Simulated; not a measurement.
# Cost against accuracy in the optics of TiPbS3 (model structure)

How far do the settings move the optical read-outs of TiPbS3 (model structure)? The cell was made here by substitution or stacking, whether or not such a phase is known. It was built so: All Hf replaced by Ti and O replaced by S in the Pm-3m structure of HfPbO3.

Main program and level: unnamed code; DFT, PBE, plane-wave PAW, default files, scalar-relativistic, independent-particle optical response without local fields.

## (1) Starting point

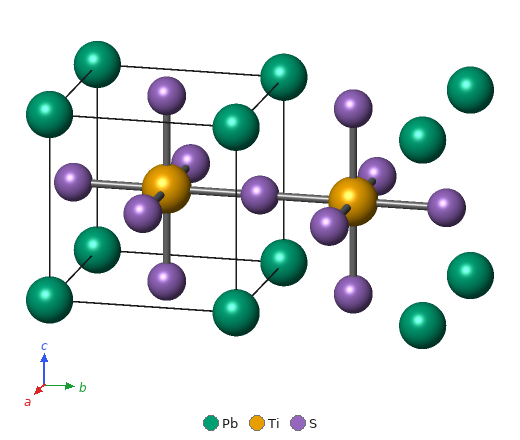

The starting structure, seen slightly off an axis (lead teal, titanium orange, sulfur purple). 1×2×1 cells are drawn. Some periodic images of atoms are drawn too.

## (2) Relaxation

The structure was built or cut out here, so it is relaxed before any spectrum is computed.

This step: DFT, PBE, plane-wave PAW, default files, scalar-relativistic, relaxation.

Contents of input.yaml:

```yaml
crystal:
  lattice:
    - [4.89049671, 0.0, 0.0]
    - [0.0, 4.89049671, 0.0]
    - [0.0, 0.0, 4.89049671]
  atoms:
    - { symbol: Pb, position: [0.0, 0.0, 0.0] }
    - { symbol: Ti, position: [0.5, 0.5, 0.5] }
    - { symbol: S, position: [0.5, 0.5, 0.0] }
    - { symbol: S, position: [0.5, 0.0, 0.5] }
    - { symbol: S, position: [0.0, 0.5, 0.5] }
kpoints:
  mp_grid: { grid: [5, 5, 5] }
scf:
  occupations: { method: fermi_dirac, width: 0.05 }
hamiltonian:
  xc: pbe
  pseudopotentials: { kind: paw }
output:
  forces: true
  stress: true
relax:
  f_tol: 0.02
  max_steps: 50
  cell: {}
```

On the command line:

```sh
$ dft run input.yaml --threads 2 --pin off --max-ram 5120MiB --backend cpu --events-out ev --progress --plain --runs-dir out
```

Numbers of over 12 decimals in the logs are rounded to 6 here.

The log of the run:

```text
Engine: dft, x86_64-unknown-linux-gnu
Pseudopotentials: kind: paw
Pseudopotential: Pb, paw, valence charge 14, recommended cutoff 420 eV (normal), Pb.paw
Pseudopotential: Ti, paw, valence charge 12, recommended cutoff 420 eV (normal), Ti.paw
Pseudopotential: S, paw, valence charge 6, recommended cutoff 420 eV (normal), S.paw
Functional definition: PBE
  parameter kappa = 0.804
[...]
F+E_penalty+E_count = -17116.13159728 eV   max|allowed force component| = 5.180e-30 eV/Å   (the final SCF, on the basis selected at the relaxed cell)
  cell:  # Å, volume = 108.7210 Å³
    - [4.772777, 0, 0]
    - [0, 4.772777, 0]
    - [0, 0, 4.772777]
  atoms:
    - { symbol: Pb, position: [0, 0, 0] }
    - { symbol: Ti, position: [0.5, 0.5, 0.5] }
    - { symbol: S, position: [0.5, 0.5, 0] }
    - { symbol: S, position: [0.5, 0, 0.5] }
    - { symbol: S, position: [0, 0.5, 0.5] }
[key lines of the parts left out:]
SCF converged after 6 iterations
Free energy (F): -17116.131597 eV
Fermi energy:    8.271984 eV
P = ⅓ Tr σ = 0.0296 GPa (0.296 kbar)
```

The job ended after 1.4 s (2 threads of AMD EPYC 9R45, shared host; peak memory 0.47 GiB; 2.5 s of CPU time).

Step by step:

```
step  energy less that of the first step (eV)  largest force component (eV/Å)  pressure (GPa)  volume (Å³)
   1                                   0.0000                          0.0000           -4.81       116.97
   2                                  -0.1317                          0.0000            0.03       108.72
  3*                                  -0.1311                          0.0000            0.03       108.72
```

Relaxation steps marked * repeat the geometry before them on a plane-wave basis chosen anew for their cell, so energy and pressure can jump there.

The run keeps the 48 symmetry operations that it works with, so distortions that break them were not tested.

```
conventional cell, symmetrised  before  after  change
                         a (Å)   4.890  4.773  -2.4 %
                         b (Å)   4.890  4.773  -2.4 %
                         c (Å)   4.890  4.773  -2.4 %
              volume (Å³/atom)   23.39  21.74  -7.0 %
```

The relaxation ends with a pressure of 0.03 GPa.

## (3) Spectrum

The spectrum is a sum over vertical transitions between filled and empty bands at the fixed density, so many empty bands are needed.

This step: DFT, PBE, plane-wave PAW, default files, scalar-relativistic, independent-particle optical response without local fields.

Contents of input.yaml:

```yaml
crystal:
  lattice:
    - [4.7727773951, 0.0, 0.0]
    - [0.0, 4.7727773951, 0.0]
    - [0.0, 0.0, 4.7727773951]
  atoms:
    - { symbol: Pb, position: [0.0, 0.0, 0.0] }
    - { symbol: Ti, position: [0.5, 0.5, 0.5] }
    - { symbol: S, position: [0.5, 0.5, 0.0] }
    - { symbol: S, position: [0.5, 0.0, 0.5] }
    - { symbol: S, position: [0.0, 0.5, 0.5] }
kpoints:
  mp_grid: { grid: [6, 6, 6] }
scf:
  occupations: { method: fermi_dirac, width: 0.1 }
hamiltonian:
  xc: pbe
  pseudopotentials: { kind: paw }
output:
  optics:
    e_range: [0, 20]
    de: 0.05
    sigma: 0.1
    drude_damping: 0.05
    nscf_kmesh: { grid: [8, 8, 8] }
    bands: auto
```

The log of the run:

```text
[...]
Crystal: 5 atoms, lattice volume = 108.721 Å³
Basis set: ecut = 420 eV, 2103 PW (Γ)
Bands: 27, of which v1, the nominal top of the filled ones, is band 22 counted from 1 (21 counted from 0)
[...]
k-points: 20 of 216
[...]
SCF 1 converged in 9 iterations: F = -17116.167922 eV  dr2 = 1.86e-12
[...]
SCF converged after 9 iterations
Free energy (F): -17116.167922 eV
[...]
Fermi energy:    8.370532 eV
[...]
(head of the table of spectra)
# intraband_term = drude
# n_periodic_directions = 3
# eps1_interband_at_0(xx yy zz xy xz yz) = 35.824613 35.824613 35.824613 0.000000 0.000000 -0.000000
# eps1_interband_at_0_completed(xx yy zz) = 35.842244 35.842244 35.842244
# k_sum = mesh_cells
# eps2_relative_error = 0.0021
# drude_weight_relative_error = 0.0095
# eps1_interband_at_0_relative_error = 0.0098
# f_sum_interband_n_eff(xx yy zz) = 39.210666 39.210666 39.210666
# f_sum_interband_n_eff_momentum_only(xx yy zz) = 33.978776 33.978776 33.978776
# fermi_ev = 8.404919
# fermi_mp_grid = 8 8 8
# fermi_mp_shift = 0 0 0
# occupation_method = fermi_dirac
# smearing_width_ev = 1e-1
# drude_damping_ev = 5e-2
# drude_plasma_energy_squared_ev2(xx yy zz xy xz yz) = 4.788171 4.788171 4.788171 -0.000000 0.000000 0.000000
# drude_plasma_energy_ev(xx yy zz) = 2.188189 2.188189 2.188189
# f_sum_intraband_n_eff(xx yy zz) = 0.377545 0.377545 0.377545
# f_sum_n_eff(xx yy zz) = 39.588211 39.588211 39.588211 of n_electrons = 44.000000
```

Elapsed: 32 s, on 2 threads; peak memory 1.7 GiB.

Read-outs, printed or worked out from the files:

| Quantity | Value |
| --- | --- |
| main peak of the optical conductivity above 1 eV, first axis | 1.634 eV |
| Drude plasma energy, first axis | 2.188 eV |
| bands summed | 111 |
| spectra valid up to | 39.83 eV |
| program's estimate of the k-sum error in Im epsilon | 0.21 % |
| electrons in the f-sum | 39.59 |

The Im ε, any direction has structure finer than the step of the table below, so its rows give means over 1 eV, whole bins alone (the curve runs from 0.3 to 20 eV). Peaks (eV: height): 1.6: 37.1.

The Im ε, any direction by photon energy; means over each step:

```
photon energy (eV)  Im ε, any direction
                 1                 10.9
                 2                 22.2
                 3                 10.6
                 4                 10.0
                 5                 8.15
                 6                 3.83
                 7                 2.54
                 8                 3.89
                 9                 2.98
                10                 2.95
                11                 3.09
                12                 2.35
                13                 2.07
                14                 1.32
                15                0.904
                16                0.684
                17                0.366
                18                0.275
                19                0.541
```

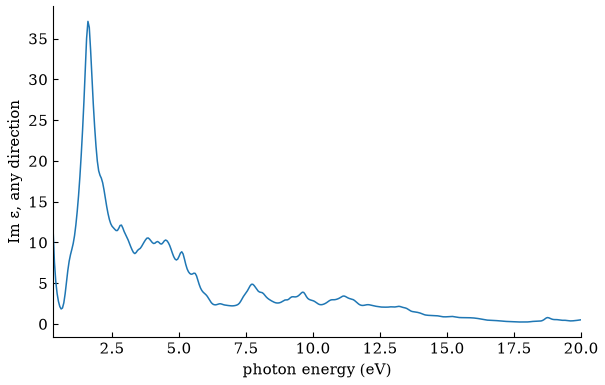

Im ε, any direction against photon energy.

## (4) Volume, +6 %

How does the response follow a deformation of the cell?

input.yaml, as its differences from that of step 3:

```diff
@@ -2,5 +2,5 @@
   lattice:
-    - [4.7727773951, 0.0, 0.0]
-    - [0.0, 4.7727773951, 0.0]
-    - [0.0, 0.0, 4.7727773951]
+    - [4.8663850306, 0.0, 0.0]
+    - [0.0, 4.8663850306, 0.0]
+    - [0.0, 0.0, 4.8663850306]
   atoms:
```

The log of the run:

```text
[...]
Crystal: 5 atoms, lattice volume = 115.244 Å³
Basis set: ecut = 420 eV, 2301 PW (Γ)
Bands: 27, of which v1, the nominal top of the filled ones, is band 22 counted from 1 (21 counted from 0)
[...]
k-points: 20 of 216
[...]
SCF 1 converged in 9 iterations: F = -17116.081226 eV  dr2 = 5.63e-12
[...]
SCF converged after 9 iterations
Free energy (F): -17116.081226 eV
[...]
Fermi energy:    7.619454 eV
[...]
(head of the table of spectra)
# intraband_term = drude
# n_periodic_directions = 3
[...]
# eps1_interband_at_0_completed(xx yy zz) = 36.048121 36.048121 36.048121
# k_sum = mesh_cells
# eps2_relative_error = 0.0018
# drude_weight_relative_error = 0.0089
# eps1_interband_at_0_relative_error = 0.0068
# f_sum_interband_n_eff(xx yy zz) = 39.105597 39.105597 39.105597
# f_sum_interband_n_eff_momentum_only(xx yy zz) = 33.993590 33.993590 33.993590
# fermi_ev = 7.647364
# fermi_mp_grid = 8 8 8
# fermi_mp_shift = 0 0 0
# occupation_method = fermi_dirac
# smearing_width_ev = 1e-1
# drude_damping_ev = 5e-2
[...]
# drude_plasma_energy_ev(xx yy zz) = 1.963214 1.963214 1.963214
# f_sum_intraband_n_eff(xx yy zz) = 0.322137 0.322137 0.322137
# f_sum_n_eff(xx yy zz) = 39.427733 39.427733 39.427733 of n_electrons = 44.000000
```

Run time: 34 s. Hardware: 2 threads; peak memory 1.8 GiB.

Read-outs, printed or worked out from the files:

```
main peak of the optical conductivity above 1 eV, first axis : 1.547 eV
centre of weight of the strongest loss peak in the window    : 17.27 eV
Drude plasma energy, first axis                              : 1.963 eV
bands summed                                                 : 113
spectra valid up to                                          : 39.56 eV
program's estimate of the k-sum error in Im epsilon          : 0.18 %
electrons in the f-sum                                       : 39.43
```

The atoms keep their fractional positions in the strained cell; they aren't relaxed.

The Im ε has structure finer than the step of the table below, so its rows give means over 2 eV, whole bins alone (the curve runs from 0.3 to 20 eV). Peaks (eV: height): base run 1.6: 37.1; volume, +6 % 1.5: 37.0.

The runs together. Im ε against photon energy; means over each step:

```
photon energy (eV)  base run  volume, +6 %
                 2      18.3          18.0
                 4      9.59          9.49
                 6      4.35          3.30
                 8      3.31          3.04
                10      3.03          3.29
                12      2.50          2.36
                14      1.41          1.27
                16     0.666         0.554
                18     0.366         0.346
```

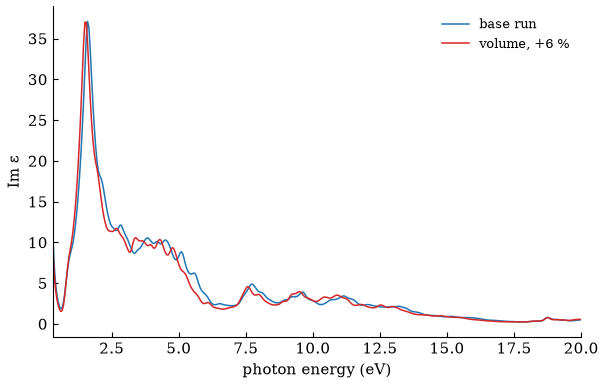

Im ε against photon energy.

The conductivity's main peak above 1 eV goes from 1.63 to 1.55 eV and the Drude plasma energy along the first axis goes from 2.19 to 1.96 eV, at about the same cost.

## (5) All-electron LAPW

The same functional with all electrons and no frozen core.

This step: DFT, PBE, all-electron LAPW, scalar-relativistic, independent-particle optical response without local fields.

input.yaml, as its differences from that of step 4:

```diff
@@ -2,5 +2,5 @@
   lattice:
-    - [4.8663850306, 0.0, 0.0]
-    - [0.0, 4.8663850306, 0.0]
-    - [0.0, 0.0, 4.8663850306]
+    - [4.7727773951, 0.0, 0.0]
+    - [0.0, 4.7727773951, 0.0]
+    - [0.0, 0.0, 4.7727773951]
   atoms:
@@ -17,3 +17,3 @@
   xc: pbe
-  pseudopotentials: { kind: paw }
+  pseudopotentials: { kind: all_electron, lapw: {} }
 output:
@@ -24,3 +24,3 @@
     drude_damping: 0.05
-    nscf_kmesh: { grid: [8, 8, 8] }
-    bands: auto
+    nscf_kmesh: { grid: [10, 10, 10] }
+    bands: { spectra_wanted_up_to: 20 }
```

The log of the run:

```text
[...]
Crystal: 5 atoms, lattice volume = 108.721 Å³
Basis set: ecut = 302.934156 eV, 1309 PW (Γ), exchange–correlation at level 2
Bands: 64, of which v1, the nominal top of the filled ones, is band 53 counted from 1 (52 counted from 0)
[...]
k-points: 20 of 216
[...]
SCF 1 converged in 11 iterations: F = -623891.853222 eV  dr2 = 8.09e-12
[...]
SCF converged after 11 iterations
Free energy (F): -623891.853222 eV
[...]
Fermi energy:    10.211025 eV
[...]
(head of the table of spectra)
# intraband_term = drude
# n_periodic_directions = 3
[...]
# f_sum_interband_n_eff(xx yy zz) = 44.630310 44.630310 44.630310
# fermi_ev = 10.251098
# fermi_mp_grid = 10 10 10
# fermi_mp_shift = 0 0 0
# occupation_method = fermi_dirac
# smearing_width_ev = 1e-1
# intraband_participation_number = 260.817092 of 1000 mesh points
# intraband_mesh_spread = 1.161564
# drude_damping_ev = 5e-2
[...]
# drude_plasma_energy_ev(xx yy zz) = 2.136294 2.136294 2.136294
# intraband_mesh_error_estimate(xx yy zz lowest highest) = -0.135480 -0.135480 -0.135480 -0.135480 -0.135480
# f_sum_intraband_n_eff(xx yy zz) = 0.359850 0.359850 0.359850
# f_sum_n_eff(xx yy zz) = 44.990571 44.990571 44.990571 of n_electrons = 106.000000
# n_bands = 137
# n_bands_set_by = photon_energy
# valid_up_to_ev = 38.063513
```

It took 62 s on 2 threads; peak memory 1.1 GiB.

Read-outs, printed or worked out from the files:

```
Drude plasma energy, first axis : 2.136 eV
bands summed                    : 137
spectra valid up to             : 38.06 eV
electrons in the f-sum          : 44.99
```

The sum runs over mesh points 0.13 Å⁻¹ apart with no interpolation, so peaks are partly noise of the mesh, and the Drude plasma energy, a sum over the Fermi surface, isn't converged.

The Im ε has structure finer than the step of the table below, so its rows give means over 2 eV, whole bins alone (the curve runs from 0.3 to 20 eV). Peaks (eV: height): base run 1.6: 37.1; all-electron LAPW 1.3: 31.2, 1.9: 34.3, 2.6: 15.5, 3.1: 11.9, 4.2: 12.3.

The runs together. Table of Im ε by photon energy; means over each step:

```
photon energy (eV)  base run  all-electron LAPW
                 2      18.3               18.4
                 4      9.59               9.77
                 6      4.35               4.32
                 8      3.31               3.27
                10      3.03               3.08
                12      2.50               2.49
                14      1.41               1.42
                16     0.666              0.664
                18     0.366              0.367
```

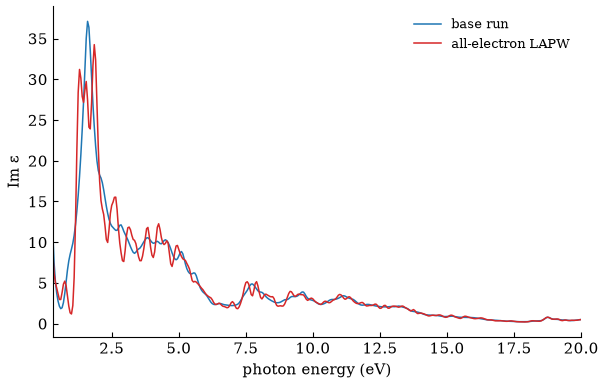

Im ε against photon energy.

The Drude plasma energy along the first axis goes from 2.19 to 2.14 eV, at 1.9 times the base run's time. Part of this change is the error of a sum at mesh points without interpolation, not the method.

## (6) Norm-conserving files

Norm-conserving potentials need a higher cutoff and treat the core region otherwise than PAW, so they check the potentials.

This step: DFT, PBE, plane waves, norm-conserving files, scalar-relativistic, independent-particle optical response without local fields.

input.yaml, as its differences from that of step 5:

```diff
@@ -17,3 +17,3 @@
   xc: pbe
-  pseudopotentials: { kind: all_electron, lapw: {} }
+  pseudopotentials: { kind: nc }
 output:
@@ -24,3 +24,3 @@
     drude_damping: 0.05
-    nscf_kmesh: { grid: [10, 10, 10] }
-    bands: { spectra_wanted_up_to: 20 }
+    nscf_kmesh: { grid: [8, 8, 8] }
+    bands: auto
```

The log of the run:

```text
[...]
Crystal: 5 atoms, lattice volume = 108.721 Å³
Basis set: ecut = 1155 eV, 9771 PW (Γ)
Bands: 27, of which v1, the nominal top of the filled ones, is band 22 counted from 1 (21 counted from 0)
[...]
k-points: 20 of 216
[...]
SCF 1 converged in 12 iterations: F = -4775.197407 eV  dr2 = 3.40e-8
[...]
SCF converged after 12 iterations
Free energy (F): -4775.197407 eV
[...]
Fermi energy:    8.499837 eV
[...]
(head of the table of spectra)
# intraband_term = drude
# n_periodic_directions = 3
[...]
# eps1_interband_at_0_completed(xx yy zz) = 35.668511 35.668511 35.668511
# k_sum = mesh_cells
# eps2_relative_error = 0.0023
# drude_weight_relative_error = 0.0105
# eps1_interband_at_0_relative_error = 0.0106
# f_sum_interband_n_eff(xx yy zz) = 39.755340 39.755340 39.755340
# f_sum_interband_n_eff_momentum_only(xx yy zz) = 48.301580 48.301580 48.301580
# fermi_ev = 8.534505
# fermi_mp_grid = 8 8 8
# fermi_mp_shift = 0 0 0
# occupation_method = fermi_dirac
# smearing_width_ev = 1e-1
# drude_damping_ev = 5e-2
[...]
# drude_plasma_energy_ev(xx yy zz) = 2.178882 2.178882 2.178882
# f_sum_intraband_n_eff(xx yy zz) = 0.374340 0.374340 0.374340
# f_sum_n_eff(xx yy zz) = 40.129680 40.129680 40.129680 of n_electrons = 44.000000
```

Run time: 60 s. Hardware: 2 threads; peak memory 2.2 GiB; 2 min of CPU time.

Read-outs, printed or worked out from the files:

```
main peak of the optical conductivity above 1 eV, first axis : 1.638 eV
Drude plasma energy, first axis                              : 2.179 eV
bands summed                                                 : 111
spectra valid up to                                          : 39.85 eV
program's estimate of the k-sum error in Im epsilon          : 0.23 %
electrons in the f-sum                                       : 40.13
```

The Im ε has structure finer than the step of the table below, so its rows give means over 2 eV, whole bins alone (the curve runs from 0.3 to 20 eV). Peaks (eV: height): base run 1.6: 37.1; norm-conserving files 1.6: 37.0.

The runs together. The Im ε by photon energy; means over each step:

```
photon energy (eV)  base run  norm-conserving files
                 2      18.3                   18.3
                 4      9.59                   9.58
                 6      4.35                   4.37
                 8      3.31                   3.31
                10      3.03                   3.04
                12      2.50                   2.53
                14      1.41                   1.44
                16     0.666                  0.680
                18     0.366                  0.375
```

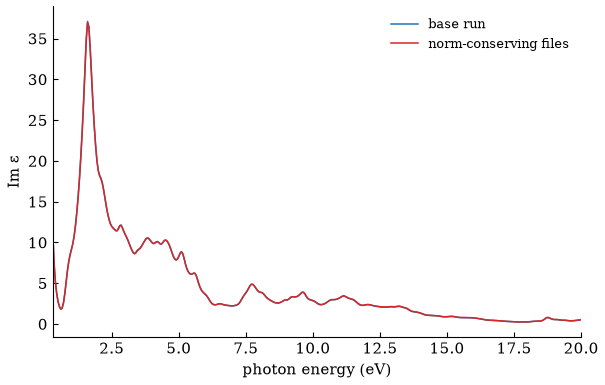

Im ε, plotted against photon energy.

The conductivity's main peak above 1 eV goes from 1.63 to 1.64 eV and the Drude plasma energy along the first axis goes from 2.19 to 2.18 eV, at 1.9 times the base run's time.

[end of part 1 of 2]

[Logs are printed without paths, hosts, clocks, repeated set-up lines and the standing remarks that a program may print on its own settings, such as how far it seeks lower states.]

[Hosts, paths, dates, database ids (printed as entryN), source tags and the programs' standing remarks are cut or masked in the printed files.]
